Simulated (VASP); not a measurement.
# Ruthenium: structure and properties in VASP, part 3 of 4

How well does PBEsol reproduce what experiment finds for Ruthenium? The cell is relaxed first, and properties follow on it. Left out of this account: 1 further run (vcrelax: a spoilt try). The start is a cell from a database of measured crystal structures.

VASP 6.6.1; PBEsol; plane waves and PAW (Ru_pv).

So far. Step 3 (Second relaxation): It ends with forces that vanish by symmetry and a pressure of -0.01 GPa. The volume moved by only 0.08 %, so the volume is settled. Step 4 (Density, ELF and potential (PBEsol)): In this run the pressure is -0.26 GPa, with stress components up to 3.21 GPa and forces up to 0.000 eV/Å, so either the cell is not fully relaxed at these settings or the loop stopped before the stress settled. The relaxed cell has a = 2.696, c = 4.224 Å (conventional setting).

### 5. Bands along the symmetry lines (PBEsol)

Levels along the symmetry lines show where the bands peak and cross; KPOINTS_OPT computes them in the converged potential.

The input, INCAR:

```
SYSTEM = Ru
PREC = Accurate
ENCUT = 400
EDIFF = 1E-06
NELM = 100
ISMEAR = 1
SIGMA = 0.2
LREAL = .FALSE.
ALGO = Normal
GGA = PS
NBANDS = 26
LASPH = .TRUE.
LORBIT = 11
LWAVE = .FALSE.
LCHARG = .FALSE.
KPAR = 2
```

The input, POSCAR:

```
Ru
1.0
    2.6958523929      0.0000000000      0.0000000000
   -1.3479261964      2.3346766571      0.0000000000
    0.0000000000      0.0000000000      4.2238399790
Ru
2
Direct
    0.3333333333      0.6666666667      0.2500000000
    0.6666666667      0.3333333333      0.7500000000
```

The input, KPOINTS:

```
Automatic mesh
0
Gamma
9 9 5
0 0 0
```

The input, KPOINTS_OPT:

```
Line mode
16
Line-mode
Reciprocal
  0.00000000   0.00000000   0.00000000 GAMMA
  0.50000000   0.00000000   0.00000000 M

  0.50000000   0.00000000   0.00000000 M
  0.33333333   0.33333333   0.00000000 K

  0.33333333   0.33333333   0.00000000 K
  0.00000000   0.00000000   0.00000000 GAMMA

  0.00000000   0.00000000   0.00000000 GAMMA
  0.00000000   0.00000000   0.50000000 A

  0.00000000   0.00000000   0.50000000 A
  0.50000000   0.00000000   0.50000000 L

  0.50000000   0.00000000   0.50000000 L
  0.33333333   0.33333333   0.50000000 H

  0.33333333   0.33333333   0.50000000 H
  0.00000000   0.00000000   0.50000000 A

  0.50000000   0.00000000   0.50000000 L
  0.50000000   0.00000000   0.00000000 M

  0.33333333   0.33333333   0.00000000 K
  0.33333333   0.33333333   0.50000000 H
```

The projector-augmented-wave data sets are Ru_pv (PBE family, release 64).

Started as:

```console
mpirun -np 2 vasp_std
```

The log of the run:

```text
[... set-up lines as in an earlier step ...]
 entering main loop
       N       E                     dE             d eps       ncg     rms          rms(c)
DAV:   1     0.251665441564E+03    0.25167E+03   -0.14259E+04  1888   0.995E+02
DAV:   2    -0.159641837864E+02   -0.26763E+03   -0.25746E+03  2012   0.343E+02
DAV:   3    -0.219243441054E+02   -0.59602E+01   -0.59166E+01  2406   0.567E+01
DAV:   4    -0.219531706482E+02   -0.28827E-01   -0.28780E-01  2062   0.413E+00
DAV:   5    -0.219533287524E+02   -0.15810E-03   -0.15809E-03  1974   0.295E-01    0.202E+01
DAV:   6    -0.204930018292E+02    0.14603E+01   -0.21851E+00  1950   0.141E+01    0.515E+00
DAV:   7    -0.203767092594E+02    0.11629E+00   -0.18715E-01  2080   0.385E+00    0.102E+00
DAV:   8    -0.203666264653E+02    0.10083E-01   -0.67468E-03  1940   0.745E-01    0.405E-01
DAV:   9    -0.203653135541E+02    0.13129E-02   -0.96589E-04  2014   0.297E-01    0.335E-02
DAV:  10    -0.203653334245E+02   -0.19870E-04   -0.34299E-05  2020   0.495E-02    0.134E-02
DAV:  11    -0.203653318213E+02    0.16032E-05   -0.36579E-06  1974   0.187E-02    0.220E-03
DAV:  12    -0.203653315152E+02    0.30606E-06   -0.14366E-07   998   0.330E-03
   1 F= -.20365332E+02 E0= -.20364343E+02  d E =-.296441E-02
 Start KPOINTS_OPT (optional k-point list driver)
k-point batch [1-36\144]
       N       E                     dE             ncg
DAV:   1     0.258972033670E+04   -0.30674E+05     1888
DAV:   2    -0.701029476304E+04   -0.96000E+04     2104
DAV:   3    -0.722518263387E+04   -0.21489E+03     2346
DAV:   4    -0.722629584099E+04   -0.11132E+01     2046
DAV:   5    -0.722630304428E+04   -0.72033E-02     2040
DAV:   6    -0.722630310383E+04   -0.59550E-04     1922
DAV:   7    -0.722630310447E+04   -0.64144E-06     1494
[...]
k-point batch [109-144\144]
       N       E                     dE             ncg
DAV:   1     0.260608656026E+04   -0.38036E+05     1912
DAV:   2    -0.698640398049E+04   -0.95925E+04     2094
DAV:   3    -0.720275818026E+04   -0.21635E+03     2382
DAV:   4    -0.720378847818E+04   -0.10303E+01     2018
DAV:   5    -0.720379421482E+04   -0.57366E-02     1966
DAV:   6    -0.720379426917E+04   -0.54356E-04     1822
DAV:   7    -0.720379426981E+04   -0.63152E-06     1478
```

Elapsed: 9.8 s, on 2 MPI ranks of Intel Xeon 6975P-C (Granite Rapids), shared host; peak memory 0.26 GiB.

From OUTCAR (step 5):

```text
   k-points           NKPTS =     36   k-points in BZ     NKDIM =     36   number of bands    NBANDS=     26

   NELECT =      28.0000    total number of electrons

 E-fermi :  13.1902

 k-point     1 :       0.0000    0.0000    0.0000
  band No.  band energies     occupation
    ...
     11      10.6808      2.00000
     12      11.1098      2.00000
     13      11.1098      2.00000
     14      11.5783      2.00000
     15      11.5783      2.00000
     16      14.3203     -0.00000
     17      14.3203     -0.00000
     18      14.4746     -0.00000
     19      23.3119      0.00000
     20      23.3394      0.00000
    ...

  Total       -0.3229390     -0.3229390      0.5420832     -0.0000000      0.0000000      0.0000000
  in kB      -19.4625987    -19.4625987     32.6697794     -0.0000000      0.0000000      0.0000000
  external PRESSURE =      -2.0851393 kB  Pullay stress =       0.0000000 kB

 POSITION                                       TOTAL-FORCE (eV/Angst)
 -----------------------------------------------------------------------------------
     -0.00000      1.55645      1.05596        -0.000000     -0.000000      0.000000
      1.34793      0.77823      3.16788         0.000000      0.000000      0.000000
 -----------------------------------------------------------------------------------
    total drift:                               -0.000000      0.000000     -0.000000

  FREE ENERGIE OF THE ION-ELECTRON SYSTEM (eV)
  ---------------------------------------------------
  free  energy   TOTEN  =       -20.3653315152 eV

  energy  without entropy=      -20.3623671024  energy(sigma->0) =      -20.36434338

[... 9 parts as in an earlier step ...]

[... 7 further parts left out ...]
```

Spin-orbit coupling is off here; it would split degenerate levels.

This step gave:

| Property | Result |
| --- | --- |
| bands | 26 |
| pressure | -0.2085 GPa |

The electronic bands at the labelled points (eV, zero at the Fermi level; # counts the bands kept):

| point | #5 | #6 | #7 | #8 | #9 | #10 | #11 | #12 |
| --- | --- | --- | --- | --- | --- | --- | --- | --- |
| Γ | -2.51 | -2.08 | -2.08 | -1.61 | -1.61 | 1.13 | 1.13 | 1.28 |
| M | -2.18 | -2.00 | -1.62 | 1.32 | 1.77 | 1.95 | 4.05 | 6.11 |
| K | -3.02 | -3.02 | -1.18 | 0.98 | 0.98 | 1.49 | 6.96 | 7.14 |
| Γ | -2.51 | -2.08 | -2.08 | -1.61 | -1.61 | 1.13 | 1.13 | 1.28 |
| A | -3.01 | -3.01 | -2.85 | -2.85 | 0.48 | 0.48 | 0.48 | 0.48 |
| L | -1.23 | -1.23 | 0.34 | 0.34 | 1.60 | 1.60 | 3.34 | 3.34 |
| H | -2.91 | -2.91 | -1.33 | -1.33 | 1.15 | 1.15 | 8.45 | 8.45 |
| A | -3.01 | -3.01 | -2.85 | -2.85 | 0.48 | 0.48 | 0.48 | 0.48 |
| jump to L | -1.23 | -1.23 | 0.34 | 0.34 | 1.60 | 1.60 | 3.34 | 3.34 |
| M | -2.18 | -2.00 | -1.62 | 1.32 | 1.77 | 1.95 | 4.05 | 6.11 |
| jump to K | -3.02 | -3.02 | -1.18 | 0.98 | 0.98 | 1.49 | 6.96 | 7.14 |
| H | -2.91 | -2.91 | -1.33 | -1.33 | 1.15 | 1.15 | 8.45 | 8.45 |

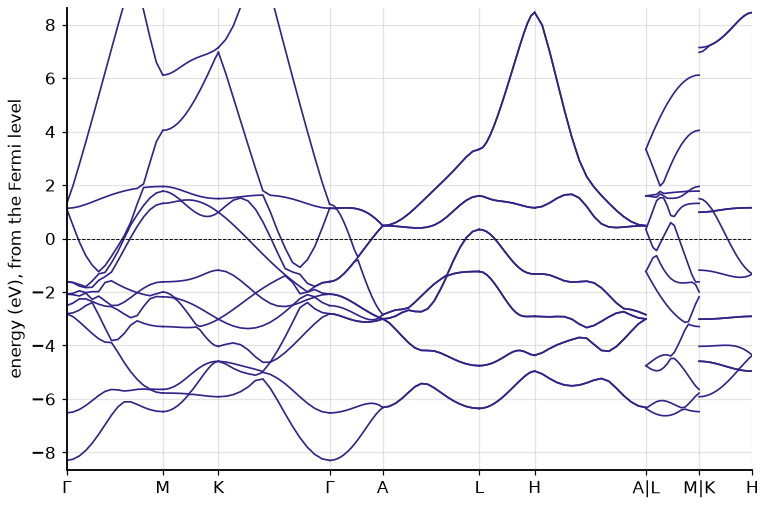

Electronic bands along the path.

There is no gap at this level.

### 6. Total and projected DOS (PBEsol)

Here the states are counted by energy and projected on the atoms. The mesh is finer than in the run before.

Changes to INCAR since step 5:

```diff
@@ -5,3 +5,3 @@
 NELM = 100
-ISMEAR = 1
+ISMEAR = -5
 SIGMA = 0.2
@@ -16 +16,2 @@
 KPAR = 2
+NEDOS = 2001
```

POSCAR is that of step 5.

The input, KPOINTS:

```
Automatic mesh
0
Gamma
14 14 8
0 0 0
```

Started as:

```console
mpirun -np 2 vasp_std
```

The log of the run:

```text
[... set-up lines as in an earlier step ...]
 entering main loop
       N       E                     dE             d eps       ncg     rms          rms(c)
DAV:   1     0.250254111724E+03    0.25025E+03   -0.14461E+04  6336   0.996E+02
DAV:   2    -0.160387748050E+02   -0.26629E+03   -0.25589E+03  6644   0.341E+02
DAV:   3    -0.218952333694E+02   -0.58565E+01   -0.58148E+01  8204   0.561E+01
DAV:   4    -0.219235358332E+02   -0.28302E-01   -0.28254E-01  6742   0.406E+00
DAV:   5    -0.219236806279E+02   -0.14479E-03   -0.14480E-03  6604   0.285E-01    0.203E+01
DAV:   6    -0.204568518119E+02    0.14668E+01   -0.22401E+00  6446   0.142E+01    0.510E+00
DAV:   7    -0.203511717924E+02    0.10568E+00   -0.17790E-01  6984   0.368E+00    0.108E+00
DAV:   8    -0.203408284312E+02    0.10343E-01   -0.67262E-03  6458   0.744E-01    0.328E-01
DAV:   9    -0.203401563307E+02    0.67210E-03   -0.70955E-04  6722   0.252E-01    0.314E-02
DAV:  10    -0.203401603221E+02   -0.39914E-05   -0.19639E-05  6768   0.368E-02    0.104E-02
DAV:  11    -0.203401675090E+02   -0.71869E-05   -0.15267E-06  4688   0.119E-02    0.124E-03
DAV:  12    -0.203401671642E+02    0.34478E-06   -0.36442E-08  3278   0.156E-03
   1 F= -.20340167E+02 E0= -.20340167E+02  d E =0.000000E+00
 -----------------------------------------------------------------------------
|                                                                             |
|           W    W    AA    RRRRR   N    N  II  N    N   GGGG   !!!           |
|           W    W   A  A   R    R  NN   N  II  NN   N  G    G  !!!           |
|           W    W  A    A  R    R  N N  N  II  N N  N  G       !!!           |
|           W WW W  AAAAAA  RRRRR   N  N N  II  N  N N  G  GGG   !            |
|           WW  WW  A    A  R   R   N   NN  II  N   NN  G    G                |
|           W    W  A    A  R    R  N    N  II  N    N   GGGG   !!!           |
|                                                                             |
|     Tetrahedron method does not include variations of the Fermi             |
|     occupations, so forces and stress will be inaccurate. We suggest        |
|     using a different smearing scheme ISMEAR = 1 or 2 for metals in         |
|     relaxations.                                                            |
|                                                                             |
 -----------------------------------------------------------------------------
```

Elapsed: 12 s, on 2 MPI ranks; peak memory 0.31 GiB.

OUTCAR, selected parts (step 6):

```text
   k-points           NKPTS =    120   k-points in BZ     NKDIM =    120   number of bands    NBANDS=     26

   NELECT =      28.0000    total number of electrons

 E-fermi :  13.0979

 k-point     1 :       0.0000    0.0000    0.0000
  band No.  band energies     occupation
    ...
     11      10.6758      2.00000
     12      11.1169      2.00000
     13      11.1169      2.00000
     14      11.5744      2.00000
     15      11.5744      2.00000
     16      14.3172     -0.78689
     17      14.3172      0.00000
     18      14.4706      0.00000
     19      23.3106      0.00000
     20      23.3402      0.00000
    ...

  Total       -0.1926656     -0.1926656      0.3753937     -0.0000000      0.0000000     -0.0000000
  in kB      -11.6113985    -11.6113985     22.6238900     -0.0000000      0.0000000     -0.0000000
  external PRESSURE =      -0.1996356 kB  Pullay stress =       0.0000000 kB

 POSITION                                       TOTAL-FORCE (eV/Angst)
 -----------------------------------------------------------------------------------
     -0.00000      1.55645      1.05596        -0.000000      0.000000      0.000000
      1.34793      0.77823      3.16788         0.000000     -0.000000      0.000000
 -----------------------------------------------------------------------------------
    total drift:                               -0.000000      0.000000     -0.000000

  FREE ENERGIE OF THE ION-ELECTRON SYSTEM (eV)
  ---------------------------------------------------
  free  energy   TOTEN  =       -20.3401671642 eV

  energy  without entropy=      -20.3401671642  energy(sigma->0) =      -20.34016716

[... 7 parts as in an earlier step ...]

[... 9 further parts left out ...]
```

With tetrahedra the forces and stress of a metal are not exact derivatives of the energy.

This step gave:

```
irreducible k-points   : 120
free energy (TOTEN)    : -20.34 eV
Fermi energy           : 13.10 eV
pressure               : -0.01996 GPa
DOS at the Fermi level : 1.578 states/eV/cell
```

The density of states has structure finer than the step of the table below, so its rows give means over 1 eV, whole bins alone (the curve runs from -12.0 to 7.93 eV). Peaks (eV: height): total -4.6: 3.51, -2.9: 4.46, -2.4: 4.49, 1.7: 4.35; Ru d -2.9: 3.57, -2.4: 3.76, -1.5: 2.73, 1.7: 4.12; Ru p -4.6: 0.185, -3.8: 0.184, -2.9: 0.220, -1.5: 0.227; Ru s -6.0: 0.426, -4.6: 0.168, -2.9: 0.0799, 7.3: 0.0772.

States under -12.0 eV and over 7.9 eV are left out. The density of states by energy, zero at the Fermi level; means over each step; values in states/eV/cell:

| energy (eV) | total | Ru d | Ru p | Ru s |
| --- | --- | --- | --- | --- |
| -9 | 0 | 0 | 0 | 0 |
| -8 | 0.0407 | 1.9e-4 | 8.6e-4 | 0.0240 |
| -7 | 0.174 | 0.0118 | 0.00860 | 0.0893 |
| -6 | 2.32 | 1.45 | 0.0658 | 0.313 |
| -5 | 2.40 | 1.66 | 0.107 | 0.183 |
| -4 | 2.56 | 1.91 | 0.142 | 0.0755 |
| -3 | 2.52 | 2.04 | 0.120 | 0.0417 |
| -2 | 3.05 | 2.46 | 0.168 | 0.0524 |
| -1 | 2.10 | 1.70 | 0.130 | 0.0264 |
| 0 | 1.66 | 1.44 | 0.0658 | 0.0140 |
| 1 | 2.57 | 2.39 | 0.0374 | 0.0168 |
| 2 | 1.84 | 1.67 | 0.0511 | 0.0304 |
| 3 | 0.519 | 0.323 | 0.0825 | 0.0352 |
| 4 | 0.500 | 0.268 | 0.106 | 0.0368 |
| 5 | 0.442 | 0.206 | 0.114 | 0.0336 |
| 6 | 0.419 | 0.172 | 0.126 | 0.0309 |
| 7 | 0.467 | 0.170 | 0.148 | 0.0444 |

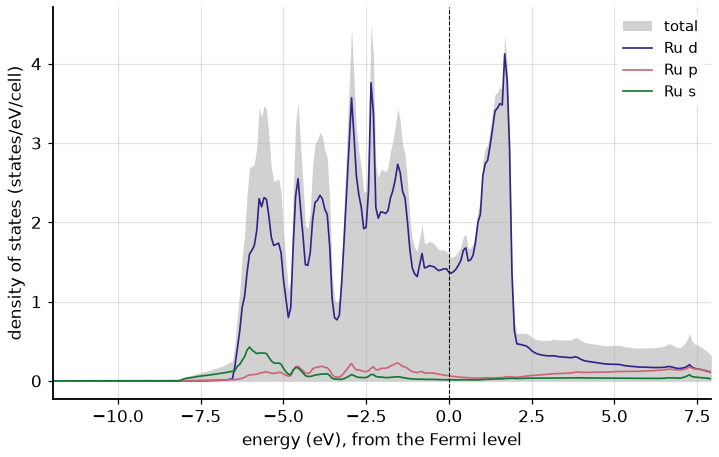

Density of states, plotted against energy.

The finer mesh and the other smearing move the Fermi level by -0.09 eV from the 9×9×5 run, one measure of the sampling error in the zero of the bands above. Of the states within 0.3 eV of the Fermi level, the largest shares in the PAW spheres are Ru d 87 %. The rest lies in smaller channels or between the spheres.

(Continued in part 4 of 4.)

[Lines on the potential files, build, host, timing and source positions are cut from VASP's logs without a mark.]

[Logs are printed without paths, hosts, clocks, repeated set-up lines and the standing remarks that a program may print on its own settings, such as how far it seeks lower states.]

[Hosts, paths, dates, database ids (printed as entryN), source tags and the programs' standing remarks are cut or masked in the printed files.]

[A measured line is paired with the nearest computed mode of its activity, which favours agreement.]

[In band tables of VASP the shares of atoms and orbitals are scaled to a sum of 1 inside the atoms' spheres.]
